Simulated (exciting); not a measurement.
# The I L₃ edge of RbIO₃: the core exciton

RbIO₃ (space group R3m, No. 160), a = 6.375 Å and c = 7.866 Å. The absorbing I atom has three O at 1.82 Å as nearest neighbours. The I L₃ edge comes from the Bethe–Salpeter equation on LDA bands in exciting, an all-electron program, with 37 empty bands on 3 × 3 × 3 k-points and a Lorentzian half width of 1.54 eV. The curves differ in how much of the interaction between the excited electron and the core hole they keep.

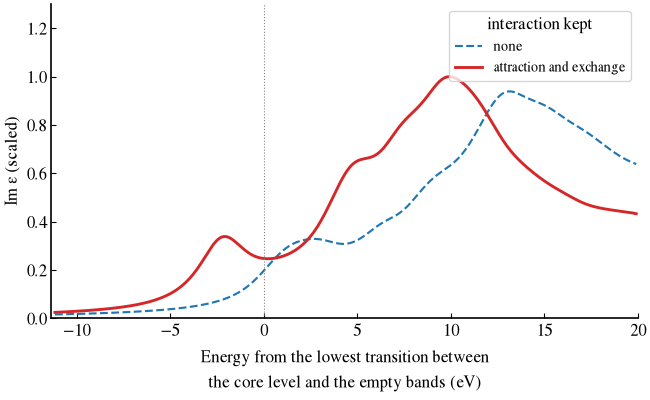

In the range drawn the curve without any interaction is highest at 13.1 eV, the one with the full interaction at 9.9 eV. Of the absorption drawn, the part below 3 eV rises from 12 to 17 %: the attraction between the electron and the hole moves weight down. The small maximum at −2.1 eV lies under the onset: there the electron is bound to the core hole. On 27 k-points such energies aren't converged. Fine structure above the first lines is partly a ripple of the mesh. The computed onset is no measured edge energy, so only energy differences are shown. The run says nothing on whether this crystal structure is the stable one.

Measured cost of this study's runs, whether or not they are used above (exciting, LDA, LAPW, RbIO3, 5 atoms, k-mesh 3×3×3), on shared hosts:

| run | empty bands | hardware | runs | wall time |
| --- | --- | --- | --- | --- |
| SCF | – | 2 MPI ranks of Arm Neoverse V1 | 2 | 5 to 5.3 min each |
| core-level BSE | 37 | 2 MPI ranks of Arm Neoverse V1 | 1 | 25 min |
| independent-particle core spectrum, from stored matrix elements | 37 | 2 threads of Arm Neoverse V1 | 1 | 3 s |

Each time is that of one step. Some steps read the files of earlier runs, which need not all be listed here.
